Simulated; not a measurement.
# Sc on the Ba site in BaO: how the atoms around it move

Sc on the Ba site in BaO, a crystal with space group Fm3̄m: charge state −1, in a supercell of 54 atoms. The atoms were relaxed with r²SCAN.

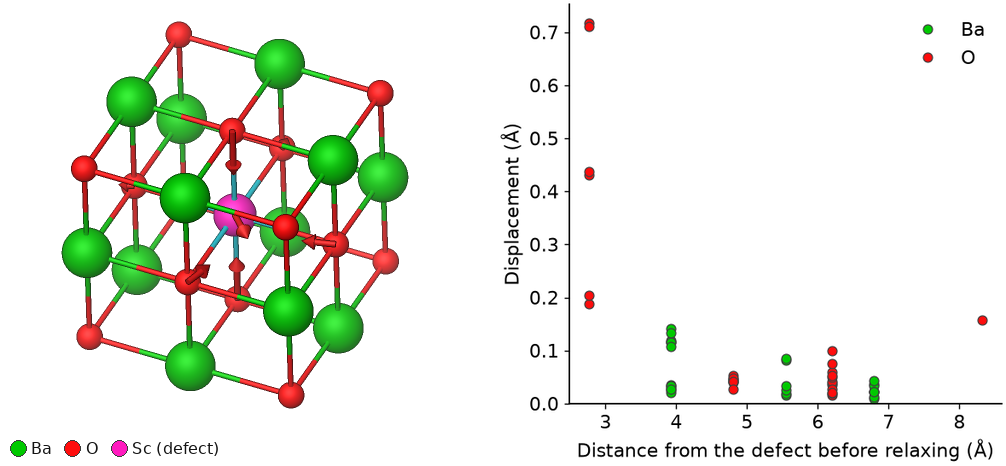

Left: the surroundings of the defect before relaxing, with arrows 2 times as long as the displacements. Right: how far each other atom moves.

The nearest neighbours of the Sc atom are six O. Some of them move toward it and others away: O from 2.77 Å to 2.02–3.33 Å. Sc itself leaves the site's centre by 0.49 Å. The largest displacement of another atom is 0.72 Å; beyond 5.9 Å, half the shortest distance between a defect and its periodic image, no atom moves by more than 0.16 Å.

Run time: 8.3 min on 4 threads of Arm Neoverse V1, shared host (relaxation of atoms, r2SCAN, Ba26ScO27, 54 atoms, charge -1, k-mesh 1×1×1, cutoff 500 eV).
